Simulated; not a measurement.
# Quasi-harmonic free energies of AlP

AlP (space group F4̄3m, No. 216). Phonons at six volumes (LDA) give the vibrational free energy that is added to the static energy. Triangles mark the minima; the curves are shifted so that they don't overlap.

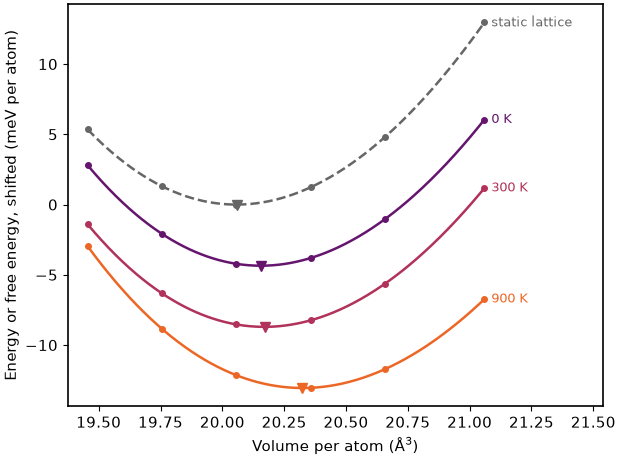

Zero-point vibrations alone move the best volume from 20.06 to 20.15 Å³ per atom, by 0.48 %. At 900 K the minimum lies at 20.32 Å³, 0.8 % above that at 0 K. Where phonons soften on expansion, a larger volume gains entropy, and with temperature that outweighs the elastic cost.

Values given without a source come from calculations.

Measured cost: 37 s on 4 threads of Arm Neoverse V1, shared host (DFPT phonons, LDA, AlP, 2 atoms, k-mesh 8×8×8, cutoff 420 eV, q-mesh 4×4×4).
